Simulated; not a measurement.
K$_{2}$YAgF$_{6}$: single-point calculation

System: K$_{2}$YAgF$_{6}$ (10 atoms in the cell).
Method: DFT PBE, scalar-relativistic, plane waves, PAW, no spin polarisation.

The structure derives from a Materials Project entry. Figures and captions count atoms from 1; the log counts them from 0 in places.

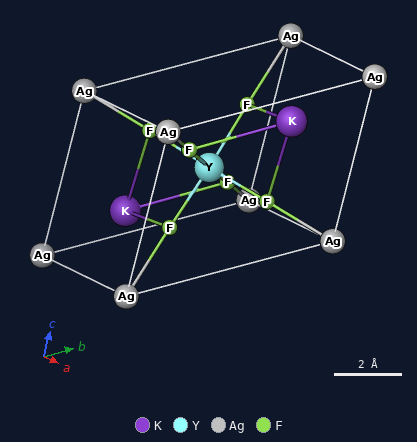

*The structure (ball-and-stick view of the cell of the calculation, seen slightly off an axis). An atom can appear more than once, as a periodic image.*

Input
```yaml
crystal:
  lattice:
    - [0.0, 4.61269, 4.61269]
    - [4.61269, 0.0, 4.61269]
    - [4.61269, 4.61269, 0.0]
  atoms:
    - { symbol: K, position: [0.75, 0.75, 0.75] }
    - { symbol: K, position: [0.25, 0.25, 0.25] }
    - { symbol: "Y", position: [0.502034721, 0.5047510802, 0.4907863663] }
    - { symbol: Ag, position: [0.0, 0.0, 0.0] }
    - { symbol: F, position: [0.735964, 0.264036, 0.264036] }
    - { symbol: F, position: [0.264036, 0.264036, 0.735964] }
    - { symbol: F, position: [0.264036, 0.735964, 0.735964] }
    - { symbol: F, position: [0.264036, 0.735964, 0.264036] }
    - { symbol: F, position: [0.735964, 0.264036, 0.735964] }
    - { symbol: F, position: [0.735964, 0.735964, 0.264036] }
basis:
  ecutwfc: 420
  fft_grid_basis: typed
kpoints:
  mp_grid: { grid: [6, 6, 6] }
hamiltonian:
  xc: pbe
  pseudopotentials: { kind: paw }
scf:
  occupations: { method: gaussian, width: 0.05 }
output:
  forces: true
  stress: true
  eigenvalues: true
  bader: true
  write_density: true
  volumetric_format: npy
```

Launch command:
```bash
dft run input.yaml --threads 2 --pin off --max-ram 4096MiB --backend cpu --events-out ev --progress --plain --runs-dir out
```

What the program printed
```
Engine: dft, aarch64-unknown-linux-gnu
Pseudopotentials: kind: paw
Pseudopotential: K, paw, valence charge 9, recommended cutoff 420 eV (normal), K.paw
Pseudopotential: Y, paw, valence charge 11, recommended cutoff 420 eV (normal), Y.paw
Pseudopotential: Ag, paw, valence charge 19, recommended cutoff 420 eV (normal), Ag.paw
Pseudopotential: F, paw, valence charge 7, recommended cutoff 420 eV (normal), F.paw
Functional definition: PBE
  parameter kappa = 0.804
  parameter beta = 0.06672455060314922
  exchange = pbe_x(kappa = kappa, mu = beta*pi^2/3)
  correlation = pbe_c(beta = beta)
Crystal: 10 atoms, lattice volume = 196.288 Å³
Basis set: ecut = 420 eV, 3839 PW (Γ), exchange–correlation on 90×90×90 points (8 copies of the dense FFT grid, shifted against one another)
Bands: 55, of which v1, the nominal top of the filled ones, is band 45 counted from 1 (44 counted from 0)
Symmetry: 1 space group operations
Space group: P1 (ITA 1), of the structure as read, at distance tolerance 5.8e-5 Å
k-points: 112 of 216 (time reversal used)
Non-local potential: K, projectors of the file, l = 0: 3, l = 1: 2, l = 2: 2
Non-local potential: Y, projectors of the file, l = 0: 3, l = 1: 2, l = 2: 2, l = 3: 1
Non-local potential: Ag, projectors of the file, l = 0: 3, l = 1: 2, l = 2: 2, l = 3: 1
Non-local potential: F, projectors of the file, l = 0: 2, l = 1: 2, l = 2: 1
PAW form: soft (Blöchl's): semilocal exchange-correlation on the pseudo side does not see the compensation charge
PAW one-centre angular grid: K, 110 points (default); XC on 64 Gauss nodes
PAW one-centre angular grid: Y, 590 points (default); XC on 64 Gauss nodes
PAW one-centre angular grid: Ag, 590 points (default); XC on 64 Gauss nodes
PAW one-centre angular grid: F, 110 points (default); XC on 64 Gauss nodes
Initial density: superposition of atomic densities (neutral atoms: chi_scale 0, normalization atom), corrected by the library's trained network
Initial wavefunctions: pseudopotential atomic-orbital guess
Functional: x = pbe(κ = 0.804, μ = 0.2195149727645171), c = pbe(β = 0.06672455060314922)
SCF iter   1: F=—  HF=-19377.375386 eV  |F-HF|=—  |Δ(HF+E_count)|=         —  Δρ=1.16e-3  dr2=3.57e-3  ethr=1.77e-3  ⟨swp⟩=6.4  Hψ=23760  notcnv=0  defer=135
preconditioner: auto → Resta (q_TF=auto, 2.396 Å⁻¹)  ε∞=3.4  [insulator: Δε(μ)=2.689 eV  Ē_g=15.032 eV  σ=0.050 eV  W_gap=1.00  n_scr=58 (ndim 8)  ℏωp=23.1 eV  f_vac=0.187  D(μ)=0.00/eV (n_scr^D=0)  ε∞_Penn≈3.4]
SCF iter   2: F=—  HF=-19377.378703 eV  |F-HF|=—  |Δ(HF+E_count)|=   3.32e-3  Δρ=6.66e-4  dr2=1.16e-3  ethr=3.96e-6  ⟨swp⟩=2.5  Hψ=11518  notcnv=0  defer=333
SCF iter   3: F=—  HF=-19377.378738 eV  |F-HF|=—  |Δ(HF+E_count)|=   3.44e-5  Δρ=4.64e-4  dr2=4.45e-4  ethr=1.29e-6  ⟨swp⟩=2.0  Hψ=8329  notcnv=0  defer=232
automatic band count: iteration 3 solves 54 bands in place of 55: the levels show a gap, and the empty bands left out lie too high to hold charge; the band table lists the bands solved (type scf.n_extra_bands for more)
SCF iter   4: F=—  HF=-19377.378675 eV  |F-HF|=—  |Δ(HF+E_count)|=   6.25e-5  Δρ=9.29e-5  dr2=2.17e-5  ethr=4.95e-7  ⟨swp⟩=2.0  Hψ=8291  notcnv=0  defer=232
SCF iter   5: F=—  HF=-19377.378869 eV  |F-HF|=—  |Δ(HF+E_count)|=   1.93e-4  Δρ=3.89e-5  dr2=3.57e-6  ethr=2.41e-8  ⟨swp⟩=2.0  Hψ=8321  notcnv=0  defer=232
SCF iter   6: F=—  HF=-19377.378870 eV  |F-HF|=—  |Δ(HF+E_count)|=   1.65e-6  Δρ=2.26e-5  dr2=7.39e-7  ethr=3.97e-9  ⟨swp⟩=2.0  Hψ=10793  notcnv=0  defer=232
SCF iter   7: F=-19377.378870 eV  HF=-19377.378870 eV  |F-HF|=1.09e-10  |Δ(HF+E_count)|=   2.48e-9  Δρ=6.63e-6  dr2=6.42e-8  ethr=1.11e-10  ⟨swp⟩=9.0  Hψ=27818  notcnv=0
SCF 1 converged in 7 iterations: F = -19377.378870 eV  dr2 = 6.42e-8
  greatest PAW one-centre occupation: 1.000 electrons in one spin orbital (limit 2), on the Ag atom at site 3 (counted from 0), in its partial waves of l = 1
```

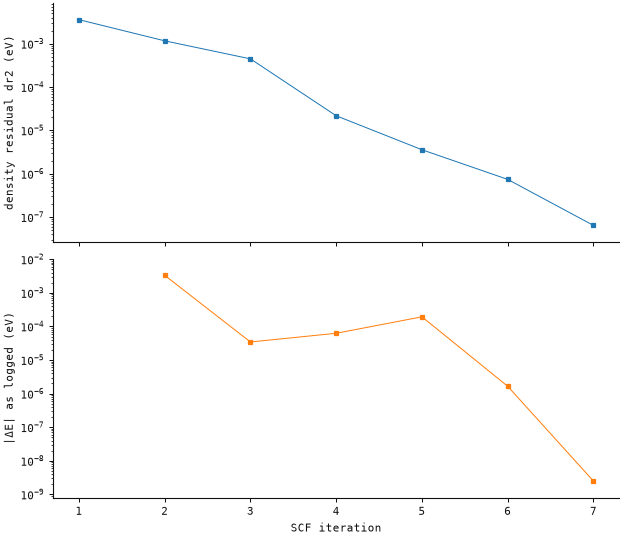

*Convergence of the self-consistent field: density residual dr2 and size of the energy change against the SCF iteration.*

The residual falls at every step.

```
SCF converged after 7 iterations
Free energy (F): -19377.378870 eV
Harris-Foulkes:  -19377.378870 eV  (|F-HF|=1.09e-10)
Internal energy: -19377.378870 eV  (E = F + TS)
E sigma→0 (E₀):  -19377.378870 eV
Fermi energy:    5.210477 eV
--- Per-component energies (eV) ---
  E_band       = -1011.240420
  E_kinetic    = 2580.446820
  E_local      = -9544.775163  (includes V_loc(G=0)·N_el)
  E_nonlocal   = 599.643547
  E_hartree    = 3827.640357
  E_xc         = -1107.903452
  E_vxc        = -1377.485590  (∫ρ·V_xc dr)
  E_paw        = -9497.611163  (= ΣΔE_a)
  E_vpaw       = -924.367226  (= ΣTr[D̂ρ^β])
  E_aug_tail   = 0.012593  (compensation charges beyond the density's cutoff)
  E_ewald      = -6234.832409
  E_smearing   = -0.000000  (= −TS)
  E_closure    = 0.000000  (closes the sum)
  Σ components = -19377.378870   (vs F -19377.378870, Δ=0.00e0)
--- Forces (eV/Å), atoms counted from 1 ---
  atom   1  K     -0.01253316    -0.01903935     0.01807741
  atom   2  K     -0.01027378    -0.01763544     0.01659180
  atom   3  Y      0.33458182     0.54052734    -0.51055278
  atom   4  Ag    -0.03774964    -0.06075791     0.05742637
  atom   5  F      0.02751068    -0.01707771     0.01613895
  atom   6  F     -0.01268631    -0.02042671     0.30407800
  atom   7  F     -0.25621677    -0.01988832     0.01879611
  atom   8  F     -0.00990616    -0.05787120     0.01508034
  atom   9  F     -0.01273851    -0.31174204     0.01938436
  atom  10  F     -0.01001228    -0.01612830     0.04501728
  max |Σ_I F_I| component: 3.96e-5 eV/Å
--- Stress (GPa, compression-positive) ---
       -0.573388      -0.014330       0.013539
       -0.014330      -0.529819       0.021837
        0.013539       0.021837      -0.537389
  P = ⅓ Tr σ = -0.5469 GPa (-5.469 kbar)
--- Band table (eV; the first three rows and the last of 112) ---
  k-point 0: bands = ["-84.5173", "-48.0793", "-48.0793", "-48.0793", "-36.7592", "-25.5548", "-25.5492", "-18.8732", "-18.8589", "-18.8327", "-17.9831", "-17.9151", "-17.8993", "-15.8017", "-15.7981", "-15.7957", "-9.0452", "-9.0433", "-9.0424", "-9.0047", "-9.0039", "-9.0023", "-0.7928", "-0.6478", "-0.6412", "-0.1924", "-0.1853", "-0.1830", "0.3051", "0.3052", "0.3167", "0.7670", "0.7992", "0.8145", "0.8812", "0.8867", "0.9089", "1.2086", "1.2113", "1.2232", "2.9951", "2.9952", "2.9954", "3.6512", "3.6515", "6.5261", "9.6913", "9.6993", "9.7004", "10.4579", "10.4582", "10.5320", "10.5335", "10.5338"]
  k-point 1: bands = ["-84.5173", "-48.0793", "-48.0793", "-48.0793", "-36.7592", "-25.5544", "-25.5496", "-18.8726", "-18.8612", "-18.8360", "-17.9729", "-17.9168", "-17.9012", "-15.8075", "-15.7970", "-15.7945", "-9.0401", "-9.0391", "-9.0389", "-9.0061", "-9.0052", "-9.0007", "-0.7185", "-0.6078", "-0.6006", "-0.1777", "-0.1506", "-0.1455", "0.2588", "0.2946", "0.2952", "0.7508", "0.7631", "0.7795", "0.7806", "0.8118", "0.8122", "1.1791", "1.1863", "1.2021", "3.0097", "3.0123", "3.0124", "3.7140", "3.7143", "6.7692", "9.6586", "9.6973", "9.6979", "10.0939", "10.4687", "10.4689", "10.7039", "10.7044"]
  k-point 2: bands = ["-84.5173", "-48.0793", "-48.0793", "-48.0793", "-36.7592", "-25.5533", "-25.5505", "-18.8727", "-18.8672", "-18.8392", "-17.9534", "-17.9197", "-17.9051", "-15.8194", "-15.7946", "-15.7920", "-9.0322", "-9.0305", "-9.0263", "-9.0105", "-9.0090", "-8.9981", "-0.5273", "-0.5126", "-0.5016", "-0.1392", "-0.0480", "-0.0405", "0.1207", "0.2401", "0.2445", "0.4960", "0.5770", "0.5833", "0.7351", "0.7517", "0.8166", "1.1084", "1.1204", "1.1640", "3.0372", "3.0447", "3.0447", "3.8340", "3.8344", "7.3987", "9.3400", "9.6938", "9.6944", "9.6984", "10.5784", "10.5790", "11.0141", "11.0150"]
  k-point 111: bands = ["-84.5173", "-48.0793", "-48.0793", "-48.0793", "-36.7592", "-25.5519", "-25.5518", "-18.8930", "-18.8563", "-18.8338", "-17.9443", "-17.9201", "-17.9082", "-15.8213", "-15.7958", "-15.7925", "-9.0300", "-9.0259", "-9.0157", "-9.0136", "-9.0058", "-9.0038", "-0.4701", "-0.4468", "-0.3654", "-0.0658", "0.0157", "0.0502", "0.0651", "0.1821", "0.1917", "0.2699", "0.3904", "0.4350", "0.7606", "0.8265", "0.9097", "1.0256", "1.0577", "1.1070", "3.0505", "3.0601", "3.0603", "3.8909", "3.8918", "7.9854", "8.7403", "9.6873", "9.6956", "9.7245", "10.6529", "10.6534", "10.9104", "11.1930"]
--- Bader charges: 10 sites ---
  site symbol  charge [e]  shift [e]
     0      K      0.9174     0.0000
     1      K      0.9174     0.0000
     2      Y      2.2890     0.0001
     3     Ag      0.7601     0.0008
     4      F     -0.8116     0.0001
     5      F     -0.8177     0.0001
     6      F     -0.8165     0.0001
     7      F     -0.8100     0.0001
     8      F     -0.8179     0.0001
     9      F     -0.8103     0.0001
  estimated error of the sums over rays = 2.6e-4 e
```

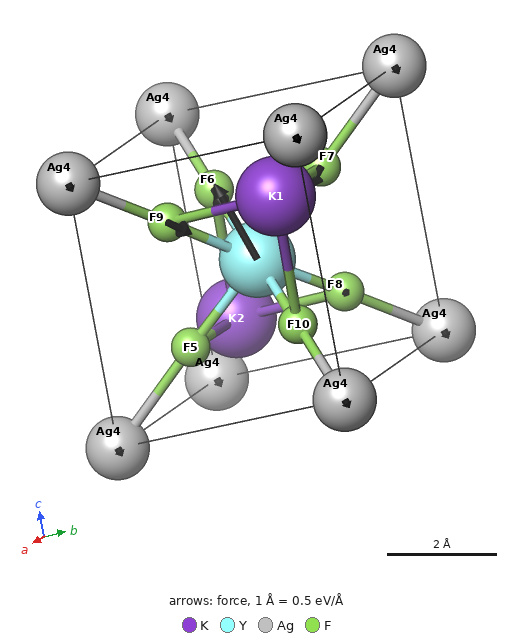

*Forces on the atoms as black arrows (ball-and-stick view of the cell of the calculation, seen slightly off an axis; atoms are numbered from 1 in the order of the input); the smallest are left out.*

The largest act on Y3 (0.82 eV/Å); F9 (0.31 eV/Å); F6 (0.31 eV/Å); F7 (0.26 eV/Å). The geometry is not a stationary point of this energy.

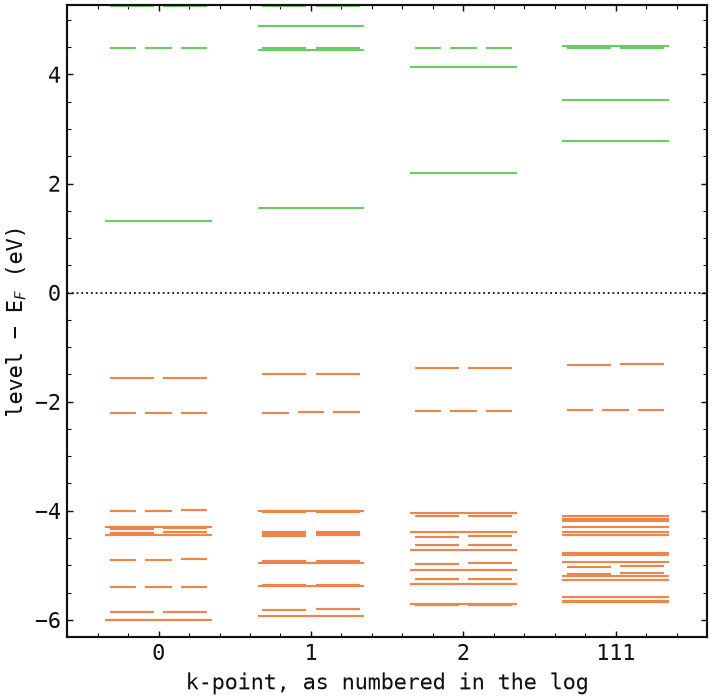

*Kohn–Sham levels near the Fermi level (dotted) at the few k-points that the log prints; levels within 0.02 eV of each other stand side by side.*

Among these points the highest filled and lowest empty levels are 2.63 eV apart, which is the gap on the mesh.

Key numbers

| quantity | value |
| --- | --- |
| outcome | converged |
| space group (tolerance 0.01 Å) | Cm (8) |
| electrons treated | 90 |
| free energy | −19377.3789 eV |
| Fermi energy | 5.210 eV |
| gap on the k-point mesh | 2.63 eV |
| pressure | −0.55 GPa |
| largest force (length of the vector) | 0.815 eV/Å |
| hardware | 2 threads of Arm Neoverse N1, 98 GiB of memory available, shared host |
| wall time | 2.2 min (CPU time 4.4 min) |
| peak memory | 1 GiB |
